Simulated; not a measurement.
# SnO2 (P4_2/mnm):Br_O, thermodynamic levels from a 72-atom cell

Aim: at which Fermi levels does Br_O in SnO2 (P4_2/mnm) change its charge? The model is a cell of 72 host atoms with 1 O taken out and 1 Br put in.

Program: an electronic-structure code. Level of theory: place-levels on r2SCAN runs: charge-transition levels and formation energies with image-charge correction and potential alignment at the atomic sites; PAW set soft_1. Results are calculated unless marked as measured.

**What experiment says.**

“Effect of Cu F Co-doping on the Properties of AgSnO2 Contact” (2019, pmc:6679235) quotes from earlier work for SnO2, rutile (undoped SnO2, literature value): band gap (band gap of intrinsic SnO2, quoted experimental value) 3.6 eV [Literature value cited in passing in the theory part; measurement method, temperature and …].

Most raw output is cut from this account.

In doubt: warnings of the run leave room for a lower electronic state (in some of the runs), so energies may not be the lowest and differences between runs may mislead.

**1. Set-up**

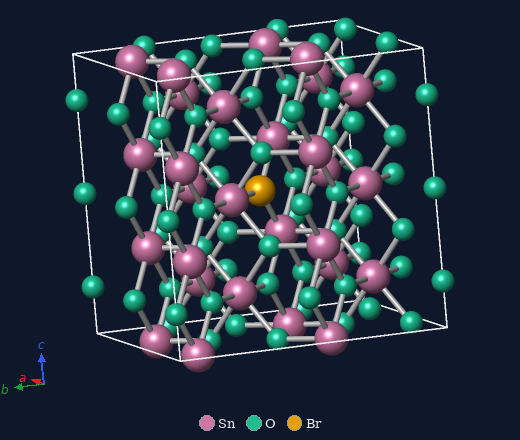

The cell as given, from a free direction (tin pink, oxygen teal, bromine orange). Bonds to atoms that aren't drawn are left out. Some periodic images of atoms are drawn too.

The cell holds 72 atoms: 24 Sn, 47 O and 1 Br. Its edges and angles: a = 9.516 Å, b = 9.516 Å, c = 9.602 Å, α = 90.0°, β = 90.0°, γ = 90.0°. It derives from SnO2 (space group P4_2/mnm). Nearest the centre at fractional (0.403, 0.597, 0.500): Br28 at 0.00 Å, Sn25 at 2.06 Å, Sn62 at 2.07 Å, Sn68 at 2.07 Å, O45 at 2.61 Å, O65 at 2.92 Å, O71 at 2.92 Å, O30 at 2.92 Å.

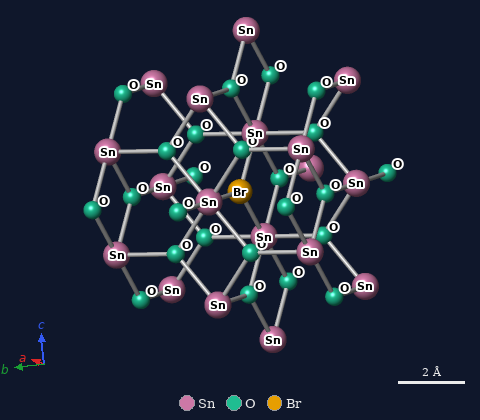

The atoms within 5 Å of the centre.

Screening for the image-charge correction: ε∞ = (4.60, 4.60, 4.91), ε0 = (13.48, 13.48, 10.42), from a response run on this crystal (DFPT, PBEsol) at that run's own cell.

The cell's shortest repeat is 9.5 Å.

**2. The runs of each charge state**

Levels follow from differences of total energies between charge states, each relaxed by itself.

Random displacements of about 0.05 Å break the site symmetry at the start, so that the relaxation can reach a distorted minimum if there is one. Forces are taken at one point at (¼, ¼, ¼). The cell holds 1 electron more than the neutral one, with a uniform background that keeps it neutral on the whole.

The sampling was tested on the host first: at the k-points planned (1x1x1 shifted 0.25 0.25 0.25) its energy lies 0.000 eV an atom from the dense-mesh value, under the bound of 0.02 eV set for this test; that bounds the host's error, not the defect's.

One of the inputs; charge, spin and start change from state to state.

File qm1.relax/input.yaml:

```yaml
crystal:
  lattice:
    - [4.75775154, 0.0, 0.0]
    - [0.0, 4.75775154, 0.0]
    - [0.0, 0.0, 3.20068146]
  atoms:
    - { symbol: Sn, position: [0.5, 0.5, 0.5] }
    - { symbol: Sn, position: [0.0, 0.0, 0.0] }
    - { symbol: O, position: [0.19405723, 0.80594277, 0.5] }
    - { symbol: O, position: [0.80594277, 0.19405723, 0.5] }
    - { symbol: O, position: [0.30594277, 0.30594277, 0.0] }
    - { symbol: O, position: [0.69405723, 0.69405723, 0.0] }
  supercell: [2, 2, 3]
  defects: [{ substitution: { at: 27, symbol: Br } }]
total_charge: -1
basis:
  ecutwfc: 500
  xc_grid: 2
hamiltonian:
  xc: r2scan
  pseudopotentials: { kind: paw, paw: { folder: soft_1 } }
kpoints:
  mp_grid: { grid: [1, 1, 1], shift: [0.25, 0.25, 0.25] }
scf:
  occupations: { method: fixed }
  max_iter: 80
output:
  forces: true
  charged_corrections: { epsilon: [4.6, 4.6, 4.91], static_epsilon: [13.48, 13.48, 10.42] }
relax:
  f_tol: 0.02
  max_steps: 80
  random_displacement: { amplitude: 0.05, seed: 1745 }
checkpoint:
  write: "../qm1.relax.run"
  compress: false
  write_wavefunctions: true
  write_every: 100000
```

Command:

```bash
$ dft run input.yaml --threads 4 --pin off --max-ram 15073MiB --backend cpu --events-out ev --progress --plain --runs-dir out
```

Defect states can disperse in a cell of this size, so the energy is taken again at a 2×2×2 shifted mesh, on the relaxed structure.

The run of this state that the levels use, under r2SCAN:

File qm1.point/input.yaml:

```yaml
crystal:
  checkpoint: "../qm1.relax.run"
  host: checkpoint
total_charge: -1
basis:
  ecutwfc: 500
  xc_grid: 2
hamiltonian:
  xc: r2scan
  pseudopotentials: { kind: paw, paw: { folder: soft_1 } }
kpoints:
  mp_grid: { grid: [2, 2, 2], shift: [0.5, 0.5, 0.5] }
scf:
  occupations: { method: fermi_dirac, width: 0.01 }
  max_iter: 80
output:
  forces: true
  eigenvalues: true
  charged_corrections:
    epsilon: [4.6, 4.6, 4.91]
    static_epsilon: [13.48, 13.48, 10.42]
    defect_position: [0.402971, 0.597029, 0.5]
  eigenstates: { localisation: true }
  populations: true
  band_densities: [{ bands: [v1, v1] }, { bands: [c1, c1] }]
  write_density: true
  write_potential: true
  volumetric_format: npy
  elf: true
checkpoint:
  read: "../qm1.relax.run"
  write: "../qm1.point.run"
  compress: false
  write_wavefunctions: false
  write_every: 100000
```

Relaxations under r2SCAN at one point at (¼, ¼, ¼); times on 4 threads of Arm Neoverse V2, shared host:

```csv
charge,moment (μB),occupations,outcome,steps,largest displacement against the far atoms (Å),time
−1,0,fixed,converged,7,0.43,3.2 min
0,1,fixed,converged,10,0.43,9.4 min
+1,0,fixed,converged,7,0.44,3.1 min
```

Single points under r2SCAN at a 2×2×2 shifted mesh; times on 4 threads of Arm Neoverse V2, shared host:

```csv
charge,moment (μB),occupations,outcome,time
−1,0,fermi-dirac,converged,2.8 min
0,1,fermi-dirac,converged,5.8 min
+1,0,fermi-dirac,converged,2.3 min
```

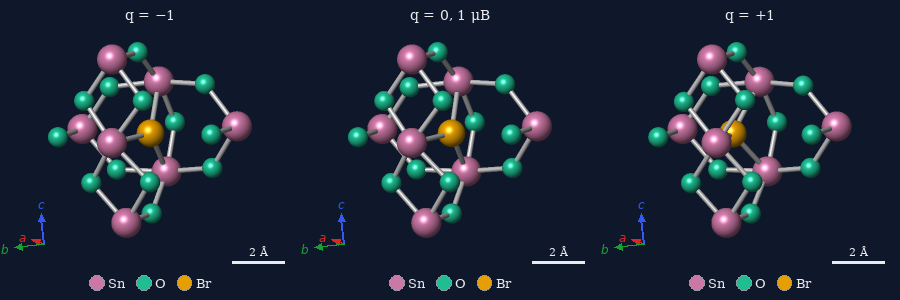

The structures near the centre after relaxation with r2SCAN, by charge.

Distances (Å) from Br28 to the nearest atoms after relaxation with r2SCAN:

```csv
charge,moment (μB),1.,2.,3.,4.,5.,6.
−1,0,Sn 2.42,Sn 2.49,Sn 2.49,O 2.81,O 2.83,O 2.83
0,1,Sn 2.42,Sn 2.48,Sn 2.49,O 2.81,O 2.81,O 2.82
+1,0,Sn 2.42,Sn 2.48,Sn 2.48,O 2.80,O 2.80,O 2.81
```

**3. Placing the levels, r2SCAN**

A charged cell interacts with its images and the background, and its potential has another zero than the host's. place-levels removes the first by a point-charge model, screened by the static dielectric constant since the ions have relaxed around the charge, and the second by comparing potentials at atoms far from the defect.

The host is a run of the defect-free crystal in the same cutoffs, grids and k-points, so that basis and sampling errors cancel in part in the differences. The host is run in a cell of 6 atoms on a matching mesh. Its band edges are searched through the zone by a band path, so the gap is smaller than, or equal to, that on the mesh. Chemical potentials are energies per atom of O (O2 molecule) and Br (solid Br2 (Cmce)), run with the same functional and cutoff.

File levels.point.yaml:

```yaml
host:
  run: host.point.run
states: [qm1.point.run, q0_M1.point.run, qp1.point.run]
geometry_from:
  qm1.point.run: qm1.relax.run
  q0_M1.point.run: q0_M1.relax.run
  qp1.point.run: qp1.relax.run
  host.point.run: host.relax.run
chemical_potentials:
  O:
    energy: -565.989614
    dataset: <sha256 of the dataset>
  Br:
    energy: -2792.869391
    dataset: "<sha256 of the dataset>"
epsilon: [4.6, 4.6, 4.91]
static_epsilon: [13.48, 13.48, 10.42]
vertical:
  - { from: qm1.point.run, to: qm1.point_neutral.run }
  - { from: qp1.point.run, to: qp1.point_neutral.run }
```

Command:

```bash
$ dft place-levels levels.point.yaml -- --threads 4 --pin off --max-ram 15073MiB
```

The job ended after 0.29 s (4 threads of Arm Neoverse V2, shared host).

Levels between the charges placed, in eV above the valence top:

```csv
,gap (eV),(+1/0),(0/−1)
r2SCAN,1.80,1.81,1.80
```

Corrections by state:

```csv
charge,moment (μB),image terms and alignment (eV),band filling (eV),ε used,"over the lowest of its charge, as the program ranks them, band filling apart (eV)"
+1,0.0,0.399,-,"principal values (10.42, 13.48, 13.48)",0.000
0,1.0,0.000,-0.874,-,0.000
−1,0.0,-0.217,-1.963,"principal values (10.42, 13.48, 13.48)",0.000
```

The charged structures listed were also run neutral, and place-levels reads from each pair, by the potential or the spins, how wide the charge is by which they differ; that can be the carrier of either run.

```csv
charge,rms radius (Å),spread where it is widest against the cell (Å),wide from (Å),reading
+1,6.8,4.06,1.65,wide
−1,6.8,4.07,1.65,wide
```

The neutral runs of these pairs need not share the spin of the lowest neutral state, and very wide values only mean spread over the cell.

From the program's caveats on the states, each cut to its opening words:

- charge +1, −1: it parts from the run at its places by a charge that spreads by about 4.1 Å along one vector (1.6 Å or more is wide), by its potential at epsilon [4.6, 4.6, [...]
- charge +1: its displacements don't fall off away from the defect: farther atoms stand 0.07 Å off the host's places
- charge 0 (1 μB): a band-filling correction moves a carrier to the host's band edge, which changes its energy by -0.874 eV
- charge 0 (1 μB): its displacements don't fall off away from the defect: farther atoms stand 0.073 Å off the host's places
- charge 0 (1 μB): flagged: stability check not made
- charge −1: a band-filling correction moves a carrier to the host's band edge, which changes its energy by -1.963 eV
- charge −1: its displacements don't fall off away from the defect: farther atoms stand 0.075 Å off the host's places

Chemical potentials of the elements' reference phases, run alike. Formation energies (elemental references), with the Fermi level at the valence top and at the conduction bottom (gap 1.80 eV):

```csv
charge,at valence top (eV),at conduction bottom (eV),correction included (eV)
+1,3.75,5.55,0.40
0,5.57,5.57,-0.87
−1,7.36,5.57,-2.18
```

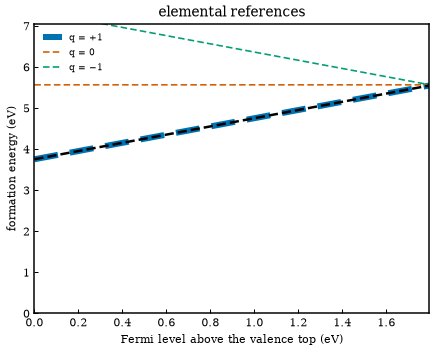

Formation energy against Fermi level; the thick line follows the lowest charge state.

The charge transition levels (eV, zero at the valence-band top of the host):

```csv
,conduction bottom,valence top
Br_O,1.80,0.00
```

```csv
,level,energy (eV)
Br_O,(+1/−1),1.81
```

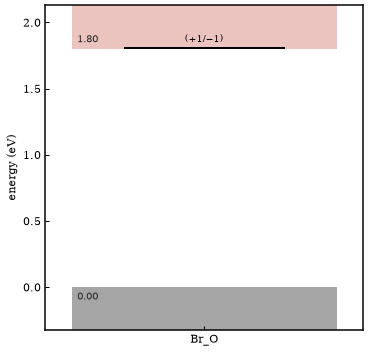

Charge transition levels. Shaded: valence and conduction bands.

**4. The same at the relaxations' own k-points**

The relaxations' own energies give the levels at their sampling, for comparison.

File levels.relax_mesh.yaml:

```yaml
host:
  run: host.relax.run
states: [qm1.relax.run, q0_M1.relax.run, qp1.relax.run]
chemical_potentials:
  O:
    energy: -565.989614
    dataset: <sha256 of the dataset>
  Br:
    energy: -2792.869391
    dataset: "<sha256 of the dataset>"
```

Command:

```bash
$ dft place-levels levels.relax_mesh.yaml -- --threads 4 --pin off --max-ram 15073MiB
```

It took 0.1 s on 4 threads.

Levels between neighbouring charges, in eV above the valence top:

```csv
,gap (eV),(+1/0),(0/−1)
"one point at (¼, ¼, ¼)",1.80,1.81,1.80
a 2×2×2 shifted mesh,1.80,1.81,1.80
```

Going from one point at (¼, ¼, ¼) to a 2×2×2 shifted mesh moves formation energies against the elements by up to 0.00 eV; band-filling terms, which differ between samplings, are in these energies.

**5. Results**

```yaml
gap_of_the_host: 1.80 eV (r2SCAN)
level_plus_1_over_0: 1.81 eV above the valence top, past the conduction bottom, not a change between lowest states (2.69 eV above the valence top without the band-filling term)
level_0_minus_1: 1.80 eV above the valence top, at the conduction bottom, not a change between lowest states (2.89 eV above the valence top without the band-filling term)
lowest_of_the_charges_placed_just_above_the_valence_top_0p02_ev: +1
lowest_of_the_charges_placed_just_below_the_conduction_bottom_0p02_ev: +1
lowest_formation_energy_at_mid_gap_of_the_charges_run_elemental_references: 4.65 eV
```

In words: Of the charges placed (−1, 0 and +1), +1 is the lowest from 0.02 eV above the valence top to 0.02 eV below the conduction bottom, a gap of 1.80 eV. Charges above +1 were not placed, so these runs say nothing of levels that involve them. States placed: +1 at 0 μB; 0 at 1 μB; −1 at 0 μB. Other spin states or structures, where not listed, weren't placed. The program finds carriers beyond a band edge of the host and adds a band-filling term at charge −1 (-1.96 eV) and 0 (-0.87 eV); steps to such a charge show no bound level, and a defect level inside a band would be read the same way. Br is taken at its element; compounds, which aren't counted here, bound the chemical potentials and would shift these formation energies. Going from one point at (¼, ¼, ¼) to a 2×2×2 shifted mesh moves formation energies against the elements by up to 0.00 eV; band-filling terms, which differ between samplings, are in these energies. What this leaves open: r2SCAN makes the gap too small and tends to spread out bound carriers; where a gas molecule sets a chemical potential or the host's formation energy, its binding is uncorrected; spin–orbit coupling, which can matter with heavy atoms, is left out.

Comparison with the measured values:

| quantity | measured | r2SCAN |
| --- | --- | --- |
| band gap (least gap of the host) (eV) | 3.6 | 1.80 (-1.80 eV) |

Measured values from pmc:6679235 (2019).

**Verdict.** The band gap is off by -1.80 eV. Local and semilocal functionals usually give gaps below the measured ones. Spin-orbit coupling, left out here, can change the gap with such heavy elements. Zero-point and thermal motion shift the measured gap.

[Logs are printed without paths, hosts, clocks, repeated set-up lines and the standing remarks that a program may print on its own settings, such as how far it seeks lower states.]

[Hosts, paths, dates, database ids (printed as entryN), source tags and the programs' standing remarks are cut or masked in the printed files.]

[Where a table of states has a column of steps, it counts the stored structures, which are thinned; the runs took as many ionic steps or more.]

[A defect's name tells the site on which it was built; relaxed atoms can leave that site.]

[For some hosts the program warned that the k-mesh of the response run may be too coarse for force constants and the static dielectric constant; such warnings are not shown here.]
